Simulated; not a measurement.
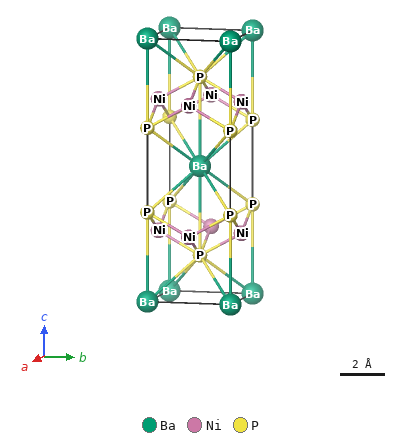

The starting structure (ball-and-stick view of the cell 2 times as large as that of the calculation, set on its symmetry axes, seen slightly off an axis).

**BaNi₂P₂: geometry relaxation (part 1 of 3)**

System: BaNi₂P₂ (5 atoms in the cell).
Method: DFT, PBE, plane waves, PAW, no spin polarisation.

The structure derives from a Materials Project entry.

## The input
```yaml
crystal:
  lattice:
    - [-1.9547469421, 1.9547469421, 6.041130156]
    - [1.9547469421, -1.9547469421, 6.041130156]
    - [1.9547469421, 1.9547469421, -6.041130156]
  atoms:
    - { symbol: Ba, position: [0.0, 0.0, 0.0] }
    - { symbol: Ni, position: [0.75, 0.25, 0.5] }
    - { symbol: Ni, position: [0.25, 0.75, 0.5] }
    - { symbol: P, position: [0.66077013, 0.66077013, 0.0] }
    - { symbol: P, position: [0.33922987, 0.33922987, 0.0] }
basis:
  ecutwfc: 240.0
kpoints:
  mp_grid: { grid: [12, 12, 12] }
hamiltonian:
  xc: pbe
scf:
  occupations: { method: gaussian, width: 0.1 }
output:
  forces: true
  stress: true
  eigenvalues: true
  write_density: true
  write_potential: true
  elf: true
  volumetric_format: npy
relax:
  adjacent_minimum: "off"
  f_tol: 0.005
  max_steps: 80
  cell: { stress_tol: 0.05 }
```

Run on 1 thread of Arm Neoverse V1, 24 GiB of memory available, shared host.

Launch command:
```bash
dft run input.yaml --threads 1 --pin off --max-ram 2560MiB --backend cpu --events-out ev --progress --plain --runs-dir out
```

## Output
```
Warning: basis.ecutwfc = 240 eV is below the records' recommended 420 eV, and the density's cutoff is lower with it unless basis.ecutrho_ratio is high enough to keep the records' density cutoff: compare with a run at a higher cutoff
basis.fft_grid_basis auto: the FFT boxes are laid along the combinations [[1, -1, 0], [0, 1, 0], [1, 0, 1]] of the cell's own vectors, 5.529, 6.644 and 3.909 Å long. The dense box has 30×36×20 points. Along the cell's own vectors, as sized, it would have 36×36×36, 2.16 times as many. Of the 16 symmetry operations that the crystal satisfies within crystal.symmetry.tolerance (time reversal apart; of a slab, those that keep its plane) the dense box along the cell's own vectors carries 16, and the one as laid loses 14 of those. basis.fft_grid_basis: typed keeps the cell's own vectors: state it where this run's energies or levels are differenced outside the engine with another run's, or held beside a run that keeps those vectors. Those combinations have planes normal to reciprocal vector 3, as the cell's own vectors have. Each planar average written beside output.write_density, output.write_potential has a row for each plane of the box: 20. The volumetric files lie along those combinations, not along the cell's own vectors: a cube or XSF file states them, and fields.json those of NumPy files.
Engine: dft, aarch64-unknown-linux-gnu
Pseudopotentials: kind: paw
Pseudopotential: Ba, paw, valence charge 10, recommended cutoff 420 eV (normal), Ba.paw
Pseudopotential: Ni, paw, valence charge 18, recommended cutoff 420 eV (normal), Ni.paw
Pseudopotential: P, paw, valence charge 5, recommended cutoff 420 eV (normal), P.paw
Functional definition: PBE
  parameter kappa = 0.804
  parameter beta = 0.06672455060314922
  exchange = pbe_x(kappa = kappa, mu = beta*pi^2/3)
  correlation = pbe_c(beta = beta)
Crystal: 5 atoms, lattice volume = 92.333 Å³
Basis set: ecut = 240 eV, 747 PW (Γ), FFT grids on a1−a2, a2, a1+a3, exchange–correlation on 60×72×40 points (8 copies of the dense FFT grid, shifted against one another)
Bands: 34, of which v1, the nominal top of the filled ones, is band 28 counted from 1 (27 counted from 0)
Symmetry: 16 space group operations
Space group: I4/mmm (ITA 139), of the structure as read, at distance tolerance 4.5e-5 Å
k-points: 163 of 1728
Non-local potential: Ba, projectors of the file, l = 0: 3, l = 1: 2, l = 2: 2, l = 3: 2
Non-local potential: Ni, projectors of the file, l = 0: 3, l = 1: 2, l = 2: 3, l = 3: 1
Non-local potential: P, projectors of the file, l = 0: 2, l = 1: 2, l = 2: 2
PAW form: soft (Blöchl's): semilocal exchange-correlation on the pseudo side does not see the compensation charge
PAW one-centre angular grid: Ba, 194 points (default); XC on 64 Gauss nodes
PAW one-centre angular grid: Ni, 590 points (default); XC on 64 Gauss nodes
PAW one-centre angular grid: P, 110 points (default); XC on 64 Gauss nodes
Initial density: superposition of atomic densities (neutral atoms: chi_scale 0, normalization atom), corrected by the library's trained network
Initial wavefunctions: pseudopotential atomic-orbital guess
Functional: x = pbe(κ = 0.804, μ = 0.2195149727645171), c = pbe(β = 0.06672455060314922)
SCF iter   1: F=—  HF=-19137.380472 eV  |F-HF|=—  |Δ(HF+E_count)|=         —  Δρ=4.07e-2  dr2=5.64e-1  ethr=1.77e-3  ⟨swp⟩=7.3  Hψ=24509  notcnv=0
preconditioner: auto → Kerker (q_TF=auto, 2.510 Å⁻¹)  [metal: Δε(μ)=0.002 eV  Ē_g=7.905 eV  σ=0.100 eV  W_gap=0.01  n_scr=32 (ndim 8)  ℏωp=23.8 eV  f_vac=0.000  D(μ)=3.94/eV (n_scr^D=32)]
SCF iter   2: F=—  HF=-19136.893970 eV  |F-HF|=—  |Δ(HF+E_count)|=   4.87e-1  Δρ=1.38e-2  dr2=1.88e-1  ethr=1.01e-3  ⟨swp⟩=2.2  Hψ=12251  notcnv=0  defer=164
SCF iter   3: F=—  HF=-19136.815815 eV  |F-HF|=—  |Δ(HF+E_count)|=   7.82e-2  Δρ=1.27e-2  dr2=1.50e-1  ethr=3.35e-4  ⟨swp⟩=2.9  Hψ=10146  notcnv=0  defer=164
SCF iter   4: F=—  HF=-19136.793948 eV  |F-HF|=—  |Δ(HF+E_count)|=   2.19e-2  Δρ=1.12e-3  dr2=6.39e-4  ethr=2.67e-4  ⟨swp⟩=1.7  Hψ=5727  notcnv=0  defer=164
SCF iter   5: F=—  HF=-19136.794071 eV  |F-HF|=—  |Δ(HF+E_count)|=   1.23e-4  Δρ=2.32e-4  dr2=9.51e-5  ethr=1.14e-6  ⟨swp⟩=2.0  Hψ=7690  notcnv=0  defer=164
SCF iter   6: F=—  HF=-19136.794021 eV  |F-HF|=—  |Δ(HF+E_count)|=   4.98e-5  Δρ=6.27e-5  dr2=4.65e-6  ethr=1.70e-7  ⟨swp⟩=2.2  Hψ=7949  notcnv=0  defer=164
SCF iter   7: F=—  HF=-19136.794021 eV  |F-HF|=—  |Δ(HF+E_count)|=   2.60e-7  Δρ=1.93e-5  dr2=5.60e-7  ethr=8.30e-9  ⟨swp⟩=2.0  Hψ=8068  notcnv=0  defer=164
SCF iter   8: F=-19136.794021 eV  HF=-19136.794021 eV  |F-HF|=2.75e-8  |Δ(HF+E_count)|=   3.36e-8  Δρ=5.01e-6  dr2=3.50e-8  ethr=1.79e-10  ⟨swp⟩=13.5  Hψ=41084  notcnv=0
SCF 1 converged in 8 iterations: F = -19136.794021 eV  dr2 = 3.50e-8
  greatest PAW one-centre occupation: 1.013 electrons in one spin orbital (limit 2), on the Ni atom at site 2 (counted from 0), in its partial waves of l = 1
relax step   1: F+E_penalty+E_count = -19136.79402096 eV  Δ(F+E_penalty+E_count) = +0.000e0 eV  max|allowed force component| = 3.908e-1 eV/Å  Δτ_max = 0.0000 Å  P = +2.652 GPa  Ω = 92.333 Å³  (8 SCF iters, dr2 threshold 1.00e-7 eV, accepted)
Crystal: 5 atoms, lattice volume = 93.103 Å³
Initial density: handed on by an earlier stage of this run
Initial wavefunctions: those handed on with the density
iter 1 solved again at ethr=1.32e-5 eV; its pass at ethr=3.10e-3 eV (dr2=7.40e-3 eV) is discarded
SCF iter   1: F=—  HF=-19136.424932 eV  |F-HF|=—  |Δ(HF+E_count)|=         —  Δρ=2.11e-3  dr2=7.98e-3  ethr=1.32e-5  ⟨swp⟩=1.9  Hψ=27444  notcnv=0
preconditioner: auto → Kerker (q_TF=auto, 2.507 Å⁻¹)  [metal: Δε(μ)=0.001 eV  Ē_g=7.877 eV  σ=0.100 eV  W_gap=0.00  n_scr=32 (ndim 8)  ℏωp=23.7 eV  f_vac=0.000  D(μ)=3.73/eV (n_scr^D=32)]
SCF iter   2: F=—  HF=-19136.424115 eV  |F-HF|=—  |Δ(HF+E_count)|=   8.17e-4  Δρ=1.37e-3  dr2=3.88e-3  ethr=1.32e-5  ⟨swp⟩=1.0  Hψ=5542  notcnv=0
SCF iter   3: F=—  HF=-19136.423446 eV  |F-HF|=—  |Δ(HF+E_count)|=   6.69e-4  Δρ=4.81e-4  dr2=1.95e-4  ethr=6.93e-6  ⟨swp⟩=2.0  Hψ=6259  notcnv=0
SCF iter   4: F=—  HF=-19136.423381 eV  |F-HF|=—  |Δ(HF+E_count)|=   6.49e-5  Δρ=1.73e-4  dr2=8.45e-5  ethr=3.49e-7  ⟨swp⟩=2.0  Hψ=7005  notcnv=0
SCF iter   5: F=—  HF=-19136.423369 eV  |F-HF|=—  |Δ(HF+E_count)|=   1.24e-5  Δρ=5.42e-5  dr2=1.06e-5  ethr=1.51e-7  ⟨swp⟩=1.9  Hψ=5781  notcnv=0
SCF iter   6: F=-19136.423367 eV  HF=-19136.423367 eV  |F-HF|=2.58e-7  |Δ(HF+E_count)|=   1.70e-6  Δρ=1.81e-5  dr2=4.56e-7  ethr=8.93e-10  ⟨swp⟩=10.1  Hψ=44823  notcnv=0
SCF 2 converged in 6 iterations: F = -19136.423367 eV  dr2 = 4.56e-7
  greatest PAW one-centre occupation: 1.014 electrons in one spin orbital (limit 2), on the Ni atom at site 2 (counted from 0), in its partial waves of l = 1
relax step   2: F+E_penalty+E_count = -19136.42336714 eV  Δ(F+E_penalty+E_count) = +3.707e-1 eV  max|allowed force component| = 1.708e-1 eV/Å  Δτ_max = 0.0082 Å  P = -1.747 GPa  Ω = 93.103 Å³  energy of the carried Pulay correction = -3.700e-1 eV  (6 SCF iters, dr2 threshold 5.00e-7 eV, rejected (line search))
[... from here on the SCF iterations and repeated set-up lines of each step are left out, up to the last step ...]
SCF 3 converged in 9 iterations: F = -19136.593539 eV  dr2 = 2.16e-11
relax step   3: F+E_penalty+E_count = -19136.59353917 eV  Δ(F+E_penalty+E_count) = +2.005e-1 eV  max|allowed force component| = 2.261e-1 eV/Å  Δτ_max = 0.0096 Å  P = +0.056 GPa  Ω = 92.775 Å³  energy of the carried Pulay correction = -2.126e-1 eV  (9 SCF iters, accepted)
SCF 4 converged in 6 iterations: F = -19136.661197 eV  dr2 = 2.46e-8
relax step   4: F+E_penalty+E_count = -19136.66119655 eV  Δ(F+E_penalty+E_count) = -6.766e-2 eV  max|allowed force component| = 1.466e-1 eV/Å  Δτ_max = 0.0094 Å  P = +0.475 GPa  Ω = 92.641 Å³  energy of the carried Pulay correction = -1.483e-1 eV  (6 SCF iters, dr2 threshold 5.00e-7 eV, accepted)
SCF 5 converged in 6 iterations: F = -19136.568514 eV  dr2 = 5.81e-8
relax step   5: F+E_penalty+E_count = -19136.56851359 eV  Δ(F+E_penalty+E_count) = +9.268e-2 eV  max|allowed force component| = 4.130e-2 eV/Å  Δτ_max = 0.0198 Å  P = -0.993 GPa  Ω = 92.837 Å³  energy of the carried Pulay correction = -2.423e-1 eV  (6 SCF iters, dr2 threshold 5.00e-7 eV, accepted)
SCF 6 converged in 6 iterations: F = -19136.655886 eV  dr2 = 1.86e-8
relax step   6: F+E_penalty+E_count = -19136.65588641 eV  Δ(F+E_penalty+E_count) = -8.737e-2 eV  max|allowed force component| = 8.651e-4 eV/Å  Δτ_max = 0.0039 Å  P = -0.009 GPa  Ω = 92.658 Å³  energy of the carried Pulay correction = -1.563e-1 eV  (6 SCF iters, dr2 threshold 5.00e-7 eV, accepted)
SCF 7 converged in 8 iterations: F = -19136.801035 eV  dr2 = 1.86e-11
relax step   7: F+E_penalty+E_count = -19136.80103452 eV  Δ(F+E_penalty+E_count) = -1.451e-1 eV  max|allowed force component| = 4.855e-3 eV/Å  Δτ_max = 0.0000 Å  P = +1.395 GPa  Ω = 92.658 Å³  stress off target by 2.21e0 GPa  SCF on the basis re-selected at this cell (its energy is not comparable with the rows above)  (8 SCF iters)
SCF 8 converged in 6 iterations: F = -19136.667096 eV  dr2 = 6.85e-8
relax step   8: F+E_penalty+E_count = -19136.66709637 eV  Δ(F+E_penalty+E_count) = +1.339e-1 eV  max|allowed force component| = 4.632e-4 eV/Å  Δτ_max = 0.0041 Å  P = +0.647 GPa  Ω = 92.940 Å³  energy of the carried Pulay correction = -1.386e-1 eV  (6 SCF iters, dr2 threshold 5.00e-7 eV, accepted)
SCF 9 converged in 6 iterations: F = -19136.571013 eV  dr2 = 2.58e-9
relax step   9: F+E_penalty+E_count = -19136.57101298 eV  Δ(F+E_penalty+E_count) = +9.608e-2 eV  max|allowed force component| = 5.294e-3 eV/Å  Δτ_max = 0.0014 Å  P = +0.109 GPa  Ω = 93.138 Å³  energy of the carried Pulay correction = -2.351e-1 eV  (6 SCF iters, dr2 threshold 5.00e-7 eV, accepted)
SCF 10 converged in 6 iterations: F = -19136.549087 eV  dr2 = 1.87e-10
relax step  10: F+E_penalty+E_count = -19136.54908746 eV  Δ(F+E_penalty+E_count) = +2.193e-2 eV  max|allowed force component| = 7.897e-5 eV/Å  Δτ_max = 0.0008 Å  P = +0.004 GPa  Ω = 93.183 Å³  energy of the carried Pulay correction = -2.571e-1 eV  (6 SCF iters, dr2 threshold 1.31e-7 eV, accepted)
SCF 11 converged in 9 iterations: F = -19136.824155 eV  dr2 = 7.93e-12
relax step  11: F+E_penalty+E_count = -19136.82415521 eV  Δ(F+E_penalty+E_count) = -2.751e-1 eV  max|allowed force component| = 8.565e-3 eV/Å  Δτ_max = 0.0000 Å  P = +0.995 GPa  Ω = 93.183 Å³  stress off target by 1.72e0 GPa  SCF on the basis re-selected at this cell (its energy is not comparable with the rows above)  (9 SCF iters)
SCF 12 converged in 6 iterations: F = -19136.657880 eV  dr2 = 1.51e-7
relax step  12: F+E_penalty+E_count = -19136.65787995 eV  Δ(F+E_penalty+E_count) = +1.663e-1 eV  max|allowed force component| = 6.616e-3 eV/Å  Δτ_max = 0.0049 Å  P = +0.090 GPa  Ω = 93.533 Å³  energy of the carried Pulay correction = -1.697e-1 eV  (6 SCF iters, dr2 threshold 5.00e-7 eV, accepted)
SCF 13 converged in 6 iterations: F = -19136.644520 eV  dr2 = 4.04e-11
relax step  13: F+E_penalty+E_count = -19136.64451961 eV  Δ(F+E_penalty+E_count) = +1.336e-2 eV  max|allowed force component| = 1.791e-3 eV/Å  Δτ_max = 0.0004 Å  P = +0.005 GPa  Ω = 93.561 Å³  energy of the carried Pulay correction = -1.830e-1 eV  (6 SCF iters, accepted)
SCF 14 converged in 8 iterations: F = -19136.833836 eV  dr2 = 1.90e-11
relax step  14: F+E_penalty+E_count = -19136.83383626 eV  Δ(F+E_penalty+E_count) = -1.893e-1 eV  max|allowed force component| = 7.261e-3 eV/Å  Δτ_max = 0.0000 Å  P = +0.720 GPa  Ω = 93.561 Å³  stress off target by 1.39e0 GPa  SCF on the basis re-selected at this cell (its energy is not comparable with the rows above)  (8 SCF iters)
SCF 15 converged in 6 iterations: F = -19136.702905 eV  dr2 = 6.20e-8
relax step  15: F+E_penalty+E_count = -19136.70290494 eV  Δ(F+E_penalty+E_count) = +1.309e-1 eV  max|allowed force component| = 1.876e-3 eV/Å  Δτ_max = 0.0036 Å  P = +0.007 GPa  Ω = 93.837 Å³  energy of the carried Pulay correction = -1.334e-1 eV  (6 SCF iters, dr2 threshold 5.00e-7 eV, accepted)
SCF 16 converged in 9 iterations: F = -19136.829500 eV  dr2 = 8.99e-12
relax step  16: F+E_penalty+E_count = -19136.82949973 eV  Δ(F+E_penalty+E_count) = -1.266e-1 eV  max|allowed force component| = 8.117e-3 eV/Å  Δτ_max = 0.0000 Å  P = +0.552 GPa  Ω = 93.837 Å³  stress off target by 1.16e0 GPa  SCF on the basis re-selected at this cell (its energy is not comparable with the rows above)  (9 SCF iters)
SCF 17 converged in 6 iterations: F = -19136.725939 eV  dr2 = 3.43e-8
relax step  17: F+E_penalty+E_count = -19136.72593886 eV  Δ(F+E_penalty+E_count) = +1.036e-1 eV  max|allowed force component| = 2.890e-4 eV/Å  Δτ_max = 0.0026 Å  P = -0.017 GPa  Ω = 94.055 Å³  energy of the carried Pulay correction = -1.055e-1 eV  (6 SCF iters, dr2 threshold 5.00e-7 eV, accepted)
SCF 18 converged in 9 iterations: F = -19136.829982 eV  dr2 = 6.17e-12
relax step  18: F+E_penalty+E_count = -19136.82998155 eV  Δ(F+E_penalty+E_count) = -1.040e-1 eV  max|allowed force component| = 7.367e-3 eV/Å  Δτ_max = 0.0000 Å  P = +0.354 GPa  Ω = 94.055 Å³  stress off target by 8.57e-1 GPa  SCF on the basis re-selected at this cell (its energy is not comparable with the rows above)  (9 SCF iters)
SCF 19 converged in 6 iterations: F = -19136.764471 eV  dr2 = 2.67e-8
relax step  19: F+E_penalty+E_count = -19136.76447145 eV  Δ(F+E_penalty+E_count) = +6.551e-2 eV  max|allowed force component| = 1.966e-4 eV/Å  Δτ_max = 0.0017 Å  P = -0.008 GPa  Ω = 94.193 Å³  energy of the carried Pulay correction = -6.674e-2 eV  (6 SCF iters, dr2 threshold 5.00e-7 eV, accepted)
SCF 20 converged in 10 iterations: F = -19136.843800 eV  dr2 = 7.59e-13
relax step  20: F+E_penalty+E_count = -19136.84379952 eV  Δ(F+E_penalty+E_count) = -7.933e-2 eV  max|allowed force component| = 6.154e-3 eV/Å  Δτ_max = 0.0000 Å  P = +0.205 GPa  Ω = 94.193 Å³  stress off target by 6.38e-1 GPa  SCF on the basis re-selected at this cell (its energy is not comparable with the rows above)  (10 SCF iters)
SCF 21 converged in 6 iterations: F = -19136.806566 eV  dr2 = 7.23e-9
relax step  21: F+E_penalty+E_count = -19136.80656638 eV  Δ(F+E_penalty+E_count) = +3.723e-2 eV  max|allowed force component| = 1.082e-4 eV/Å  Δτ_max = 0.0012 Å  P = -0.002 GPa  Ω = 94.272 Å³  energy of the carried Pulay correction = -3.805e-2 eV  (6 SCF iters, dr2 threshold 5.00e-7 eV, accepted)
SCF 22 converged in 7 iterations: F = -19136.847490 eV  dr2 = 1.38e-11
relax step  22: F+E_penalty+E_count = -19136.84749042 eV  Δ(F+E_penalty+E_count) = -4.092e-2 eV  max|allowed force component| = 4.004e-3 eV/Å  Δτ_max = 0.0000 Å  P = +0.129 GPa  Ω = 94.272 Å³  stress off target by 6.46e-1 GPa  SCF on the basis re-selected at this cell (its energy is not comparable with the rows above)  (7 SCF iters)
SCF 23 converged in 6 iterations: F = -19136.823577 eV  dr2 = 5.85e-9
relax step  23: F+E_penalty+E_count = -19136.82357737 eV  Δ(F+E_penalty+E_count) = +2.391e-2 eV  max|allowed force component| = 4.688e-4 eV/Å  Δτ_max = 0.0012 Å  P = +0.001 GPa  Ω = 94.323 Å³  energy of the carried Pulay correction = -2.459e-2 eV  (6 SCF iters, dr2 threshold 5.00e-7 eV, accepted)
SCF 24 converged in 9 iterations: F = -19136.845017 eV  dr2 = 2.15e-11
relax step  24: F+E_penalty+E_count = -19136.84501678 eV  Δ(F+E_penalty+E_count) = -2.144e-2 eV  max|allowed force component| = 4.768e-3 eV/Å  Δτ_max = 0.0000 Å  P = +0.081 GPa  Ω = 94.323 Å³  stress off target by 5.84e-1 GPa  SCF on the basis re-selected at this cell (its energy is not comparable with the rows above)  (9 SCF iters)
SCF 25 converged in 6 iterations: F = -19136.833939 eV  dr2 = 4.46e-9
relax step  25: F+E_penalty+E_count = -19136.83393941 eV  Δ(F+E_penalty+E_count) = +1.108e-2 eV  max|allowed force component| = 8.085e-4 eV/Å  Δτ_max = 0.0007 Å  P = +0.019 GPa  Ω = 94.346 Å³  energy of the carried Pulay correction = -1.156e-2 eV  (6 SCF iters, dr2 threshold 5.00e-7 eV, accepted)
SCF 26 converged in 7 iterations: F = -19136.846936 eV  dr2 = 9.54e-12
relax step  26: F+E_penalty+E_count = -19136.84693642 eV  Δ(F+E_penalty+E_count) = -1.300e-2 eV  max|allowed force component| = 3.647e-3 eV/Å  Δτ_max = 0.0000 Å  P = +0.055 GPa  Ω = 94.346 Å³  stress off target by 5.53e-1 GPa  SCF on the basis re-selected at this cell (its energy is not comparable with the rows above)  (7 SCF iters)
SCF 27 converged in 6 iterations: F = -19136.837308 eV  dr2 = 3.75e-9
relax step  27: F+E_penalty+E_count = -19136.83730799 eV  Δ(F+E_penalty+E_count) = +9.628e-3 eV  max|allowed force component| = 2.604e-5 eV/Å  Δτ_max = 0.0006 Å  P = +0.002 GPa  Ω = 94.366 Å³  energy of the carried Pulay correction = -1.003e-2 eV  (6 SCF iters, dr2 threshold 5.00e-7 eV, accepted)
SCF 28 converged in 7 iterations: F = -19136.854865 eV  dr2 = 1.31e-11
```

Cost: the PBE cell relaxation behind this (5 atoms in its input) took 20 min on one thread of Arm Neoverse V1. The machine was shared, and the program was a development build.
